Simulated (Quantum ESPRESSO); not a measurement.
# Energy of TlBi$_{2}$ along an even scaling of the cell

System: TlBi$_{2}$ (P6/mmm, 3 atoms in the cell).
Method: Kohn-Sham DFT of a periodic cell, PBE, spin-orbit coupling, PseudoDojo 0.4 FR PBE standard, no spin polarisation (Quantum ESPRESSO 7.5).

The 7 runs differ only in the geometry, by an even scaling of the cell at fixed fractional positions. The structure derives from a Materials Project entry.

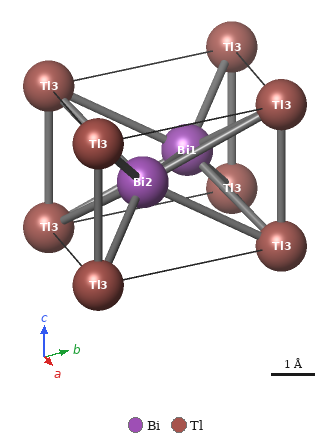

Figure 1. The structure of run 4 (ball-and-stick view of the cell of the calculation, seen slightly off an axis; atoms are numbered from 1 in the order of the input). An atom can appear more than once, as a periodic image.

### Input of run 4
```
&CONTROL
  calculation = 'scf'
  prefix = 'pwscf'
  outdir = './tmp'
  pseudo_dir = './pseudo'
  tprnfor = .true.
  tstress = .true.
  disk_io = 'nowf'
/
&SYSTEM
  ibrav = 0
  nat = 3
  ntyp = 2
  ecutwfc = 66
  nbnd = 60
  occupations = 'smearing'
  smearing = 'fd'
  degauss = 0.00367493
  noncolin = .true.
  lspinorb = .true.
/
&ELECTRONS
  conv_thr = 6d-10
  electron_maxstep = 120
  mixing_beta = 0.5
/
ATOMIC_SPECIES
Bi   208.9804 Bi.upf
Tl   204.3800 Tl.upf
CELL_PARAMETERS angstrom
   5.7086645028    0.0000000000    0.0000000000
  -2.8543322514    4.9438484811    0.0000000000
   0.0000000000    0.0000000000    3.3937555800
ATOMIC_POSITIONS crystal
Bi     0.3333333333    0.6666666667    0.5000000000
Bi     0.6666666667    0.3333333333    0.5000000000
Tl     0.0000000000    0.0000000000    0.0000000000
K_POINTS automatic
3 3 4 0 0 0
```

Command:
```bash
OMP_NUM_THREADS=1 pw.x -in pw.in > pw.out
```

Lattice vectors (Å) and fractional positions of run 4:
```
   5.708665    0.000000    0.000000
  -2.854332    4.943848    0.000000
   0.000000    0.000000    3.393756
Bi  0.333333  0.666667  0.500000
Bi  0.666667  0.333333  0.500000
Tl  0.000000  0.000000  0.000000
```

Run 6 differs from it as follows:
```diff
-   5.7086645028    0.0000000000    0.0000000000
-  -2.8543322514    4.9438484811    0.0000000000
-   0.0000000000    0.0000000000    3.3937555800
+   5.7837871243    0.0000000000    0.0000000000
+  -2.8918935621    5.0089065797    0.0000000000
+   0.0000000000    0.0000000000    3.4384153801
```

### Results, with one run withheld

| run | volume per atom (Å³) | free energy per atom, from the lowest run given (meV) | pressure (GPa) |
| --- | --- | --- | --- |
| 1 | 30.011 | 36.02 | 4.33 |
| 2 | 30.650 | 20.97 | 3.17 |
| 3 | 31.289 | 10.27 | 2.15 |
| 4 | 31.927 | 3.42 | 1.24 |
| 5 | 32.566 | 0.00 | 0.43 |
| 6 | 33.204 | ? | ? |
| 7 | 33.843 | 1.88 | −0.92 |

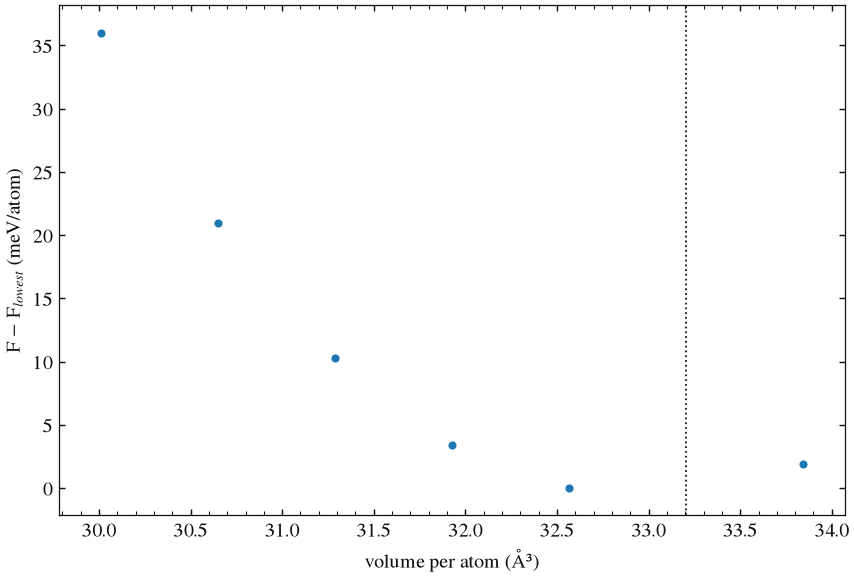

Figure 2. Free energy per atom of the runs given; the dotted line marks run 6.

What should run 6 give?

A cubic polynomial in V^(−2/3) (the Birch–Murnaghan form), fitted to the 6 runs given, misses them by at most 0.01 meV per atom. With x = V^(−2/3) − 0.09989 Å⁻², it reads F = 5.6985 + 4803.8 x + 9.32e+05 x² + 5.432e+06 x³ (meV per atom). At run 6 it gives −0.41 meV per atom, and the run itself gives −0.41. The slope of the fit gives a pressure −dF/dV of −0.25 GPa there, and the run prints −0.28 GPa. The fit has its minimum at 32.973 Å³ per atom, where V d²F/dV² gives 36.3 GPa. Cell shape and fractional positions are held, so this is the stiffness under even scaling; the relaxed bulk modulus wasn't computed.

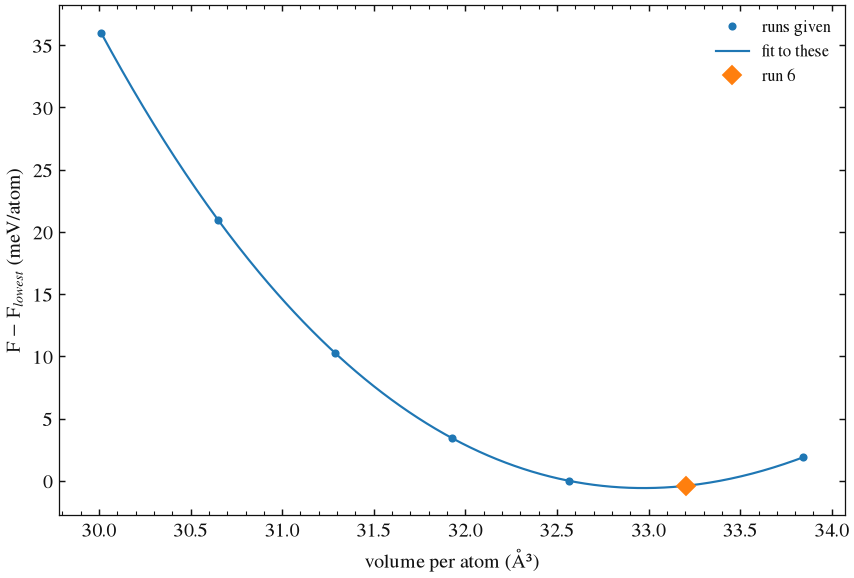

Figure 3. The fit and the withheld run.

### Some lines of the output (run 6)
```
[...]
     unit-cell volume          =     672.2181 (a.u.)^3
     number of k points=     9  Fermi-Dirac smearing, width (Ry)=  0.0037
     total energy              =    -448.92951574 Ry
     total energy              =    -448.93109382 Ry
     total energy              =    -448.93119290 Ry
     total energy              =    -448.93120129 Ry
     total energy              =    -448.93120186 Ry
     total energy              =    -448.93120191 Ry
     total energy              =    -448.93120192 Ry
     the Fermi energy is    10.2215 ev
!    total energy              =    -448.93120192 Ry
     The total energy is F=E-TS. E is the sum of the following terms:
     Computing stress (Cartesian axis) and pressure
          total   stress  (Ry/bohr**3)                   (kbar)     P=       -2.83
```

Notes: Points of doubt noted for this run: coarse mesh.

Time and hardware: 7 timed runs behind this (PBE single point with spin-orbit coupling; inputs of 3 atoms) took 53 to 59 s of wall time each (median 56 s), on one thread of Intel Xeon 6985P-C (Granite Rapids). The hosts were shared with other jobs, which can slow a run.
